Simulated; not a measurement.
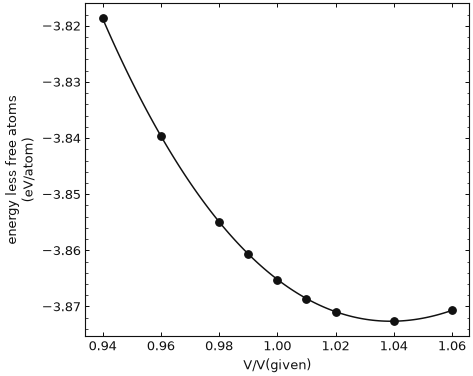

The figure shows the energy less free atoms against V/V(given) for Bi, space group R-3m (No. 166).

The given structure:
```
Bi
1.0
     2.27300    1.31232    3.95400
    -2.27300    1.31232    3.95400
     0.00000   -2.62463    3.95400
Bi
2
Direct
  0.23389 0.23389 0.23389
  0.76611 0.76611 0.76611
```

How it was computed, with an electronic-structure code: periodic Kohn-Sham DFT of a crystal at fixed atoms, scaled to the stated factor times the given cell, energy less spherical unpolarised free atoms. Level: PBE, no spin-orbit coupling.

method all-electron LAPW; relativity scalar; k mesh 11×11×11; occupations Fermi–Dirac; smearing width 0.03 eV; basis error target 0.25 (meV/atom); nucleus Gaussian.

V(given) is 35.38 Å³/atom.

How stiff is the solid, and where is its volume at rest?

A third-order Birch–Murnaghan fit gives V0 = 36.76 Å³/atom, B0 = 42.9 GPa and B′ = 4.6.

Keep in mind: no spin-orbit coupling on heavy atoms; shape and atomic fractions are frozen while scaling, which makes layered, chain and framework solids too stiff.

Time and hardware: 9 timed runs behind this (inputs of 2 atoms) needed 63 to 91 s of wall time each (median 65 s), on one thread of Intel Xeon Platinum 8375C (Ice Lake). The hosts were shared, and the program was a development build.
